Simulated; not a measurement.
# V_Th (−4) in a 40-atom cell of ThCl4 (I4_1/amd), part 2 of 2

How does the lattice of ThCl4 (I4_1/amd) respond to V_Th at charge −4, and which states lie at the filling edge? The model is a cell of 40 host atoms with 1 Th taken out.

Plane-wave PAW DFT, PBEsol; relaxation and single points of a defect supercell at fixed charge in a uniform background.

So far: The starting structure; Geometry, PBEsol.

## Step 2: Geometry, PBEsol (continued)

Level of this step: plane-wave PAW DFT, PBEsol; relaxation of all atoms of a defect supercell at fixed charge in a uniform background.

Step by step:

```
step  energy less that of the first step (eV)  largest force component (eV/Å)
   1                                   0.0000                          2.5880
   2                                  -1.9681                          0.5484
   3                                  -2.3816                          0.3440
   4                                  -2.5972                          0.1475
   5                                  -2.6659                          0.0219
   6                                  -2.6693                          0.0147
   7                                  -2.6697                          0.0056
```

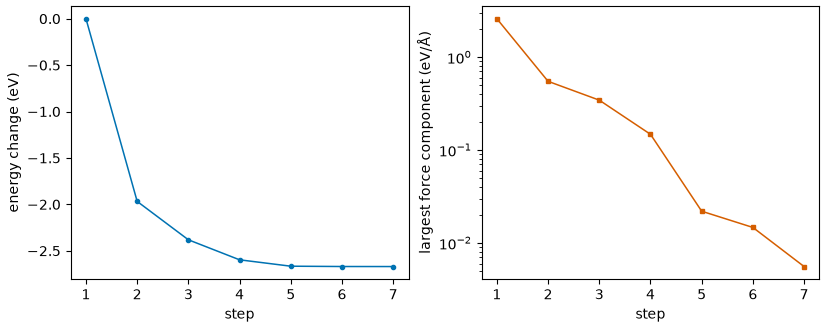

Energy and largest force along the relaxation.

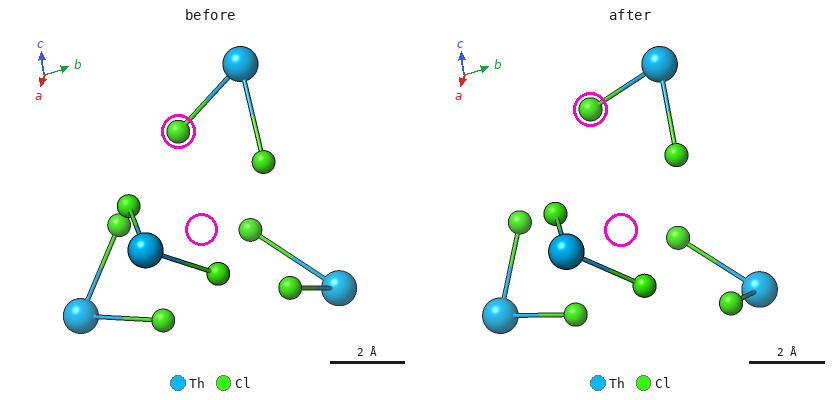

Before and after: the atoms that start within 5 Å of the centre. Cl12, which moves most, is ringed if it is among them. A ring with no atom in it marks the empty centre.

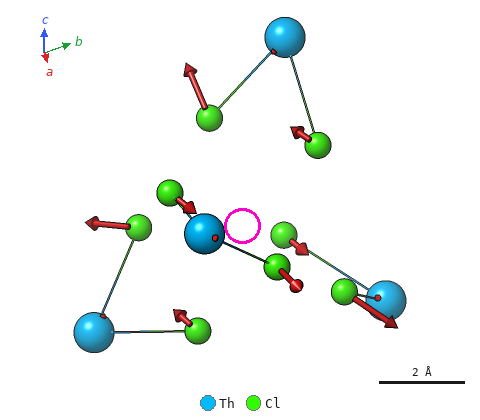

Displacements in the relaxation from the typed sites near the centre, exaggerated, the mean shift taken out; the longest in the cell stands for 0.66 Å. A ring marks the centre wherever it is empty.

The atoms that moved most (Å, from the sites as typed, ahead of the random displacement, the mean shift of all atoms taken out):

```
atom      dx      dy      dz  length
Cl12   0.300   0.011  -0.585   0.658
Cl26  -0.007  -0.300   0.584   0.657
Cl23   0.009   0.295   0.576   0.647
Cl37  -0.295  -0.009  -0.575   0.646
Cl32   0.356   0.060  -0.060   0.366
Cl29   0.057  -0.353   0.058   0.362
Cl18  -0.059  -0.352   0.060   0.362
 Cl9  -0.351  -0.058  -0.058   0.361
```

The relaxed structure:

```xyz
39
Lattice="0.0000 8.4476 7.4971 8.4476 0.0000 7.4971 8.4476 8.4476 0.0000" Properties=species:S:1:pos:R:3 pbc="T T T"
Th   12.6077    8.4355    5.6275
Th    8.4481    4.2754    9.3889
Th    4.2868    8.4358    5.6291
Th    8.4473   12.5961    9.3885
Th   -0.0019   -0.0106    0.0116
Th    4.2228    4.2123    3.7605
Th   12.6712   12.6604   11.2566
Cl    8.4569    2.6217    6.8818
Cl    3.8717    6.8115    3.1542
Cl    8.4439   11.0760    7.2969
Cl   13.0213   15.2605   10.6507
Cl   10.3143    8.4474    4.5005
Cl    5.7684    4.0845    8.8559
Cl   10.0209    8.4315   12.6611
Cl    5.7678   12.7932    8.8572
Cl    6.8231    4.5594    4.3672
Cl   11.0833    8.4388    7.7159
Cl   15.2686   12.3084   11.8652
Cl    2.6294    8.4476    8.1385
Cl   12.7961    5.7561    6.1596
Cl    8.4298   10.0099    2.3567
Cl    4.0920    5.7560    6.1598
Cl    8.4557   10.2981   10.5066
Cl    8.4529    6.8623    2.3564
Cl   12.8003   11.1148    6.1610
Cl    8.4402    6.5692   10.5151
Cl    4.0950   11.1156    6.1602
Cl   14.2609    8.4244    8.1347
Cl    1.6231    3.8594    4.3659
Cl    5.8068    8.4334    7.7208
Cl   10.0718   13.0100   11.8632
Cl    4.5786    1.6156    3.1515
Cl    8.4468    5.7994    7.3002
Cl   12.3243   10.0598   10.6505
Cl    8.4419   14.2533    6.8792
Cl   11.1275    4.0844    8.8572
Cl    6.5848    8.4271    4.5111
Cl   11.1270   12.7888    8.8574
Cl    6.8735    8.4492   12.6601
```

The largest force component ends at 0.0056 eV/Å, within the tolerance of 0.01 eV/Å. The energy fell by 2.67 eV, counted from the randomly displaced start.

Neighbours of the ideal centre at the end:

```
atom  distance (Å)
Cl10         2.636
Cl17         2.645
Cl30         2.650
Cl33         2.656
Cl37         3.519
Cl12         3.530
Cl23         3.533
Cl26         3.555
```

## Step 3: Levels and charges at this geometry

This run also reports how far each state near the gap is spread.

Input file qm4.point/input.yaml:

```yaml
crystal:
  checkpoint: "../qm4.relax.run"
  host: checkpoint
total_charge: -4
basis:
  ecutwfc: 420
  xc_grid: 2
hamiltonian:
  xc: pbesol
kpoints:
  mp_grid: { grid: [1, 1, 1], shift: [0.25, 0.25, 0.25] }
scf:
  occupations: { method: fermi_dirac, width: 0.01 }
  max_iter: 100
output:
  forces: true
  eigenvalues: true
  charged_corrections:
    epsilon: [4.06, 4.06, 3.65]
    static_epsilon: [11.69, 11.69, 6.61]
    defect_position: [0.5, 0.5, 0.5]
  eigenstates: { localisation: true }
  populations: true
checkpoint:
  read: "../qm4.relax.run"
  write: "../qm4.point.run"
  compress: false
  write_wavefunctions: false
  write_every: 100000
```

The run is started by

```bash
dft run input.yaml --threads 4 --pin off --max-ram 7536MiB --backend cpu --events-out ev --progress --plain --runs-dir out
```

Numbers of over 12 decimals in the logs are rounded to 6 here.

What it wrote:

```text
[...]
crystal.checkpoint: the structure is that of <dir>, a `relax` run, at its step 7: its result, under pbesol at a charge of -4 e; 39 atoms read, 0 with a starting moment; crystal.structure_sha256 for this input is
Th: projections on atomic orbitals take those of the free atom [Xe 4f14 5d10] 5f0 6s2 6p6 6d2 7s2, of charge +0.00 (hamiltonian.pseudopotentials.projection_atoms); [...]
[...]
Crystal: 39 atoms, lattice volume = 1070.020 Å³
Basis set: ecut = 420 eV, 20853 PW (Γ), exchange–correlation on 160×160×160 points (8 copies of the dense FFT grid, shifted against one another)
Bands: 195, of which v1, the nominal top of the filled ones, is band 156 counted from 1 (155 counted from 0)
Symmetry: 1 space group operations
[...]
k-points: 1
[...]
Stability of the state it starts from, as read at its close in the unpolarized treatment: not read negative (Ritz values of 1 − χ₀K, real part plus size of imaginary part, from 1.0 to 1.7, by its mixing steps under no symmetry)
[...]
iter 1 solved again at ethr=4.34e-12 eV; its pass at ethr=3.10e-3 eV (dr2=1.35e-8 eV) is discarded
[...]
SCF iter   2: F=-125396.182415 eV  HF=-125396.182415 eV  |F-HF|=5.09e-9  |Δ(HF+E_count)|=   7.02e-7  Δρ=4.62e-7  dr2=5.21e-9  ethr=4.34e-12  ⟨swp⟩=3.0  Hψ=459  notcnv=0
SCF 1 converged in 2 iterations: F = -125396.182415 eV  dr2 = 5.21e-9
[...]
SCF converged after 2 iterations
Free energy (F): -125396.182415 eV
[...]
Internal energy: -125396.182415 eV  (E = F + TS)
E sigma→0 (E₀):  -125396.182415 eV
Fermi energy:    5.531620 eV
[...]
--- Forces (eV/Å), atoms counted from 1 ---
  atom   1  Th     0.00199799    -0.00175913     0.00245510
  atom   2  Th     0.00310382    -0.00199926    -0.00252361
  [... 1 atom left out ...]
  atom   4  Th     0.00103459     0.00029444     0.00254088
  [... 5 atoms left out ...]
  atom  10  Cl    -0.00025829    -0.00102987     0.00044152
  [... 1 atom left out ...]
  atom  12  Cl     0.00114315     0.00006155    -0.00130068
  [... 4 atoms left out ...]
  atom  17  Cl     0.00024466     0.00058357    -0.00100499
  [... 5 atoms left out ...]
  atom  23  Cl    -0.00058852    -0.00094435     0.00062161
  [... 2 atoms left out ...]
  atom  26  Cl    -0.00044428    -0.00097236     0.00134233
  [... 3 atoms left out ...]
  atom  30  Cl     0.00105420     0.00168422    -0.00044771
  [... 2 atoms left out ...]
  atom  33  Cl    -0.00137162    -0.00038751     0.00109882
  [... 3 atoms left out ...]
  atom  37  Cl     0.00117405    -0.00020028    -0.00060758
  [... 2 atoms left out ...]
  max |Σ_I F_I| component: 7.59e-6 eV/Å
[...]
F Makov-Payne    = n/a  (the rows are of the electrons' constant alone; dft place-levels tells what screens the charge)
[...]
--- Band table (eV) ---
[...]
--- Löwdin populations: 39 sites ---
  site symbol       q [e]
     0     Th     11.4176
     1     Th     11.4176
  [... 1 atom left out ...]
     3     Th     11.4150
  [... 5 atoms left out ...]
     9     Cl      7.2655
  [... 1 atom left out ...]
    11     Cl      7.2392
  [... 4 atoms left out ...]
    16     Cl      7.2657
  [... 5 atoms left out ...]
    22     Cl      7.2383
  [... 2 atoms left out ...]
    25     Cl      7.2392
  [... 3 atoms left out ...]
    29     Cl      7.2655
  [... 2 atoms left out ...]
    32     Cl      7.2656
  [... 3 atoms left out ...]
    36     Cl      7.2383
  [... 2 atoms left out ...]
  spilling = 0.003386 (of n_electrons = 312.000000)
```

It took 9.8 s on 4 threads of Arm Neoverse V1, shared host; peak memory 1.4 GiB.

From eigenstates.tsv, first k-point; energies on the run's zero. The participation number counts the atoms that a state is spread over, of 39; bands count from 0.

```
spin  band  energy (eV)  occupation  participation  largest share on  share
both   150        3.322        2.00           21.6              Cl39   0.08
both   151        3.333        2.00           20.5              Cl10   0.08
both   152        3.601        2.00           12.6              Cl12   0.12
both   153        3.688        2.00           10.5              Cl17   0.16
both   154        3.716        2.00           10.8              Cl10   0.15
both   155        3.776        2.00           10.6              Cl30   0.16
both   156        7.288        0.00            4.6               Th7   0.32
both   157        7.321        0.00            4.3               Th7   0.34
both   158        7.333        0.00            4.5               Th7   0.33
both   159        7.356        0.00            5.1               Th7   0.31
both   160        7.381        0.00            4.0               Th7   0.39
```

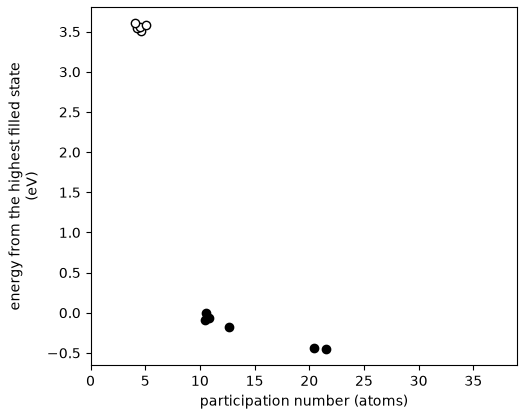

States next to the filling edge at the first k-point: energy against spread. Filled marks are occupied, open marks empty.

Under PBEsol at one point at (¼, ¼, ¼), the highest filled state is spread over 11 of 39 atoms, and the lowest empty one, 3.51 eV above it, is spread over 5 of 39 atoms.

Valence electrons by atom (Löwdin), nearest atoms first, with the excess over far atoms of the same element, which can also hold differences between inequivalent host sites (the log counts sites from 0):

```
atom  distance from the centre (Å)  electrons  excess
Cl10                          2.64      7.265   0.054
Cl17                          2.64      7.266   0.054
Cl30                          2.65      7.265   0.054
Cl33                          2.66      7.266   0.054
Cl37                          3.52      7.238   0.027
Cl12                          3.53      7.239   0.028
Cl23                          3.53      7.238   0.027
Cl26                          3.55      7.239   0.028
```

## Step 4: What came out

```
charge                                                                 : −4
total moment                                                           : none, the run has no spin polarisation
energy gained in the first finished relaxation of this state as set up : 2.67 eV, from the randomly displaced start
largest displacement from the ideal sites                              : 0.66 Å
atoms nearest to the centre                                            : Cl 2.64, Cl 2.64, Cl 2.65, Cl 2.66, Cl 3.52, Cl 3.53, Cl 3.53, Cl 3.55 Å
highest filled state at the first k-point                              : spread over 11 of 39 atoms
lowest empty state at the first k-point                                : 3.51 eV above it, spread over 5 of 39 atoms
```

At charge −4 the cell relaxes by 2.67 eV from its start (a figure that depends in part on that start) in its first finished relaxation; after the last one (PBEsol) atoms stand up to 0.66 Å from the ideal sites; at the first k-point the highest filled state is spread over 11 of 39 atoms and the lowest empty one lies 3.51 eV above it. The energy fell by 2.670 eV from the randomly displaced start; against the sites as typed, Cl12 ends farthest off, by 0.66 Å, once the mean shift is taken out. What this leaves open: one k-point off the zone centre stands for the whole zone; PBEsol makes the gap too small and tends to spread out bound carriers; spin–orbit coupling, which can matter with heavy atoms, is left out.

[Logs are printed without paths, hosts, clocks, repeated set-up lines and the standing remarks that a program may print on its own settings, such as how far it seeks lower states.]

[Hosts, paths, dates, database ids (printed as entryN), source tags and the programs' standing remarks are cut or masked in the printed files.]

[A defect's name tells the site on which it was built; relaxed atoms can leave that site.]

[For some hosts the program warned that the k-mesh of the response run may be too coarse for force constants and the static dielectric constant; such warnings are not shown here.]
